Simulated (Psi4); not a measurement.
# N2 (SMILES N#N) at MP3/def2-TZVPPD

Aim: the vertical ionisation energy of N2 at MP3/def2-TZVPPD, from 2 runs. 

The calculation is run with Psi4 1.11.

1 further run of the same task is left out (it didn't finish).

**The experiment to reproduce.**

From NIST CCCBDB, for the gas: vertical ionisation energy 15.58 eV.

The runs below are set against these values where they give the same quantity.

## Step 1: The system as given

N2 has 2 atoms, charge 0, and is taken as a singlet. SMILES: `N#N`. The shape is that of a PBE0-D4/def2-TZVP optimisation.

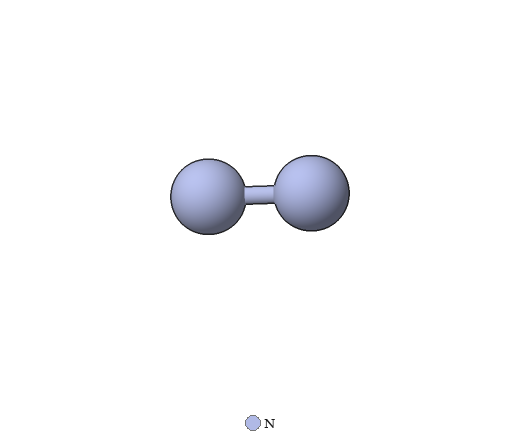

The structure, seen from a chosen angle (nitrogen light blue).

## Step 2: The energy at MP3/def2-TZVPPD

Input file n2.in:

```
memory 1.6 GB

molecule geom {
  0 1
  N      0.465500    -0.150300     0.239800
  N     -0.465500     0.150300    -0.239800
  symmetry c1
}

set {
  puream true
  e_convergence 1e-09
  d_convergence 1e-08
  scf_type pk
  num_frozen_docc 2
  mp_type conv
}

e_tot, wfn = energy("mp3/def2-TZVPPD", return_wfn=True)
print_variables()
```

Started as:

```bash
$ psi4 n2.in n2.out -n 1
```

n2.out:

```text
[...]
  Running in c1 symmetry.
[...]
  Nuclear repulsion =   23.798341769446306
[...]
  Multiplicity = 1
[...]
  Nalpha       = 7
  Nbeta        = 7
[...]
    Number of basis functions: 74
[...]
   @RHF iter   1:  -108.98348496992507   -8.87594e-01   1.54477e-03 DIIS/ADIIS
[...]
   @RHF iter   8:  -108.98987512004419   -3.51008e-12   2.90520e-09 DIIS
[...]
    Orbital Energies [Eh]
    ---------------------
    Doubly Occupied:
       1A    -15.681241     2A    -15.677533     3A     -1.477580
       4A     -0.776121     5A     -0.635148     6A     -0.617778
       7A     -0.617778
[...]
  @RHF Final Energy:  -108.98987512004419
   => Energetics <=
    Nuclear Repulsion Energy =             23.7983417694463064
    One-Electron Energy =                -194.6100730687844589
    Two-Electron Energy =                  61.8218561792939738
    Total Energy =                       -108.9898751200441893
[...]
 Multipole Moments:
 ------------------------------------------------------------------------------------
     Multipole            Electronic (a.u.)      Nuclear  (a.u.)        Total (a.u.)
 ------------------------------------------------------------------------------------
 L = 1.  Multiply by 2.5417464519 to convert [e a0] to [Debye]
 Dipole X            :          0.0000000            0.0000000            0.0000000
 Dipole Y            :          0.0000000            0.0000000            0.0000000
 Dipole Z            :          0.0000000            0.0000000            0.0000000
 Magnitude           :                                                    0.0000000
[...]
	SCS-MP2 Total Energy (a.u.)        :  -109.35315192369674
	SOS-MP2 Total Energy (a.u.)        :  -109.34910153682260
[...]
	SOS-PI-MP2 Total Energy (a.u.)     :  -109.37673433811325
[...]
	MP2 Total Energy (a.u.)            :  -109.36125269744501
[...]
	SCS-MP3 Total Energy (a.u.)        :  -109.35151593693975
[...]
	MP3 Total Energy (a.u.)            :  -109.35470875041703
[...]
```

Run time: 3 s. Hardware: 1 thread of AMD EPYC 9R45 (Zen 5), shared host; peak memory 0.51 GiB.

## Step 3: The doublet cation, same level

Input file n2.xyz:

```xyz
2
N2
N      0.465500    -0.150300     0.239800
N     -0.465500     0.150300    -0.239800
```

Input file n2_ase.py:

```python
import numpy as np
from ase.calculators.psi4 import Psi4
from ase.io import read

mol = read('n2.xyz')
calc = Psi4(atoms=mol, method='mp3', basis='def2-TZVPPD', memory='1600MB', num_threads=1, charge=1, multiplicity=2, label='psi4-calc', reference='uhf')
calc.psi4.set_options({'puream': True, 'e_convergence': 1e-09, 'd_convergence': 1e-08, 'scf_type': 'pk', 'num_frozen_docc': 2, 'maxiter': 200, 'mp_type': 'conv'})
mol.calc = calc

print(f'energy: {mol.get_potential_energy():.6f} eV')
```

Started as:

```bash
$ python n2_ase.py
```

psi4-calc.dat:

```text
[...]
  Running in c1 symmetry.
[...]
  Nuclear repulsion =   23.798341769446314
[...]
  Multiplicity = 2
[...]
  Nalpha       = 7
  Nbeta        = 6
[...]
    Number of basis functions: 74
[...]
   @UHF iter   1:  -108.35562140820292   -2.59731e-01   3.93797e-03 DIIS/ADIIS
[...]
   @UHF iter  10:  -108.41395098799481   -4.83169e-13   1.70540e-09 DIIS
[...]
   @S^2 Observed:                7.668017965E-01
[...]
    Orbital Energies [Eh]
    ---------------------
    Alpha Occupied:
       1A    -16.184762     2A    -16.180839     3A     -1.941209
       4A     -1.268774     5A     -1.147656     6A     -1.046209
       7A     -1.046209
    Alpha Virtual:
       8A     -0.243889     9A     -0.243889    10A     -0.097209
      11A     -0.050801    12A      0.068581    13A      0.107895
      14A      0.107895    15A      0.110243    16A      0.110243
      17A      0.149814    18A      0.149814    19A      0.190910
      20A      0.281744    21A      0.281744    22A      0.295930
      23A      0.295930    24A      0.330561    25A      0.345582
[...]
  @UHF Final Energy:  -108.41395098799481
   => Energetics <=
    Nuclear Repulsion Energy =             23.7983417694463135
    One-Electron Energy =                -188.3175762514480311
    Two-Electron Energy =                  56.1052834940068905
    Total Energy =                       -108.4139509879948093
  UHF NO Occupations:
  HONO-2 :    5  A 1.9994842
  HONO-1 :    6  A 1.9924460
[...]
 Multipole Moments:
 ------------------------------------------------------------------------------------
     Multipole            Electronic (a.u.)      Nuclear  (a.u.)        Total (a.u.)
 ------------------------------------------------------------------------------------
 L = 1.  Multiply by 2.5417464519 to convert [e a0] to [Debye]
 Dipole X            :         -0.0000000            0.0000000           -0.0000000
 Dipole Y            :          0.0000000            0.0000000            0.0000000
 Dipole Z            :         -0.0000000            0.0000000           -0.0000000
 Magnitude           :                                                    0.0000000
[...]
	SCS-MP2 Total Energy (a.u.)        :  -108.78627627296206
	SOS-MP2 Total Energy (a.u.)        :  -108.78091782822739
[...]
	SOS-PI-MP2 Total Energy (a.u.)     :  -108.80914604670681
[...]
	MP2 Total Energy (a.u.)            :  -108.79699316243141
[...]
	SCS-MP3 Total Energy (a.u.)        :  -108.77942683043749
[...]
	MP3 Total Energy (a.u.)            :  -108.76959539233312
[...]
```

The script printed:

```text
energy: -2959.771448 eV
```

Run time: 5.7 s. Hardware: 1 thread of AMD EPYC 9R45 (Zen 5), shared host; peak memory 0.55 GiB.

## Step 4: Summary of results

Level: MP3/def2-TZVPPD, 2 core orbitals frozen.

| quantity | value |
| --- | --- |
| singlet N2: total energy | -109.35471 Eh |
| singlet N2: HOMO energy (Hartree–Fock orbitals) | -16.81 eV |
| singlet N2: LUMO energy (Hartree–Fock orbitals) | 3.43 eV |
| singlet N2: HOMO–LUMO gap (Hartree–Fock orbitals) | 20.24 eV |
| singlet N2: correlation energy (2 core orbitals frozen) | -364.8 mEh |
| doublet cation: total energy | -108.76960 Eh |
| doublet cation: HOMO energy (Hartree–Fock orbitals) (highest over α and β) | -28.04 eV |
| doublet cation: LUMO energy (Hartree–Fock orbitals) (lowest over α and β) | -14.21 eV |
| doublet cation: correlation energy (2 core orbitals frozen) | -355.6 mEh |
| doublet cation: ⟨S²⟩ of the reference determinant | 0.767 |
| vertical ionisation energy (to the doublet cation) | 15.922 eV |

The vertical ionisation energy comes to 15.92 eV (1536 kJ/mol). The measured vertical value is 15.58 eV (NIST CCCBDB): this level is 0.34 eV (2.2 %) too high.
